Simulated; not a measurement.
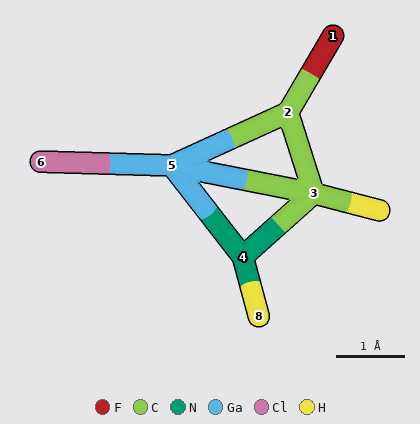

*The input geometry (stick view, seen at a tilt; atoms are numbered from 1 in the order of the input). Sticks mark near contacts.*

## Run report: C$_{2}$H$_{2}$ClFGaN, single-point calculation

C$_{2}$H$_{2}$ClFGaN, computed with RKS r2SCAN-d4/def2-mTZVP.

The geometry comes from this level: PBE0-D4/def2-TZVP.

### Input file
```yaml
crystal:
  periodic: [false, false, false]
  atoms:
    - {symbol: F, position_ang: [2.293070, 0.927144, 0.221653]}
    - {symbol: C, position_ang: [1.042643, 0.487793, 0.126058]}
    - {symbol: C, position_ang: [0.623561, -0.792681, 0.150351]}
    - {symbol: N, position_ang: [-0.730787, -0.927612, -0.248098]}
    - {symbol: Ga, position_ang: [-0.776888, 0.989767, -0.339648]}
    - {symbol: Cl, position_ang: [-2.295981, 2.409558, -0.723336]}
    - {symbol: H, position_ang: [1.231956, -1.666642, 0.375874]}
    - {symbol: H, position_ang: [-1.295375, -1.484528, 0.381446]}
basis:
  gaussian: {orbitals: def2-mTZVP, nuclear_model: gaussian}
hamiltonian: {xc: {name: r2SCAN}, dispersion: d4}
accuracy: high
```

Launch command:
```bash
dft run in.yaml --threads 4 --pin off --events-out ev --progress --plain --max-ram 10444MiB
```

### What the program printed
```
Functional definition: r2SCAN
  name "r2SCAN"
  cite "Furness, Kaplan, Ning, Perdew & Sun, J. Phys. Chem. Lett. 11, 8208 (2020) doi:10.1021/acs.jpclett.0c02405"
  cite "Furness, Kaplan, Ning, Perdew & Sun, J. Phys. Chem. Lett. 11, 9248 (2020) doi:10.1021/acs.jpclett.0c03077"
  parent r2scan
  parameter k0 = 0.174
  parameter k1 = 0.065
  parameter a1 = 4.9479
  exchange = r2scan_x(k0 = k0, k1 = k1, a1 = a1)
  correlation = r2scan_c
2720 factors; integrals over basis functions are off by at most 1.9e-8 eV
mean field evaluation 1: about -71199.3533 eV, gradient 7.8e1 eV
mean field evaluation 2: about -71114.1013 eV, gradient 1.7e2 eV
mean field evaluation 4: about -71210.2860 eV, gradient 2.6e1 eV
mean field evaluation 8: about -71211.8926 eV, gradient 3.0e-1 eV
mean field evaluation 16: about -71211.8882 eV, gradient 2.5e-4 eV
mean field -71211.88824568 eV, -2616.9886238774 hartree, gradient 5.3e-8 eV, S^2 0.000000; 0 other end points of the search recorded, 0 dependent functions left out
reference -71211.88824650 eV, -2616.9886239072 hartree; 39, 39 occupied and 101, 101 virtual orbitals, 2720 factors
Total energy: -71211.93878457 eV, -2616.9904811471 hartree
```

### Summary

```json
{"quantity": "outcome", "value": "converged"}
{"quantity": "total energy", "value": "−71211.9388 eV"}
{"quantity": "mean-field energy", "value": "−71211.8882 eV"}
{"quantity": "dispersion energy", "value": "−0.0505 eV"}
{"quantity": "SCF solution under orbital rotations", "value": "stable"}
{"quantity": "hardware", "value": "4 threads of Arm Neoverse V1, 23 GiB of memory available, shared host"}
{"quantity": "wall time", "value": "9.5 s (CPU time 36 s)"}
{"quantity": "peak memory", "value": "0.54 GiB"}
```
